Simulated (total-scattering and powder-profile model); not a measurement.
# Small-angle scattering by a nanoparticle of Co₃O₄

A sphere 2.4 nm across, with 791 atoms, was cut from crystalline Co₃O₄, and its scattering of X-rays was summed over all pairs of atoms. It lies in vacuum.

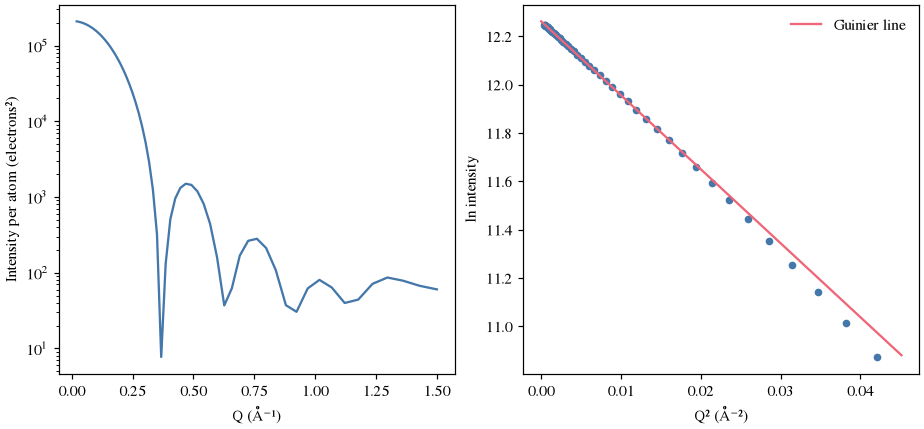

At small Q the intensity follows exp(−Q²R_g²/3). The slope of ln I against Q² is −30.6 Å², so R_g = √(3 × 30.6) = 9.6 Å; the atoms' positions give 9.4 Å. For a smooth sphere R_g = √(3/5) R, 9.3 Å for the radius of 12 Å. The first minimum, at 0.37 Å⁻¹, tells the size too: a sphere has it where QR = 4.49, so R = 12.2 Å.

Unless a measurement is named, the values are calculated.
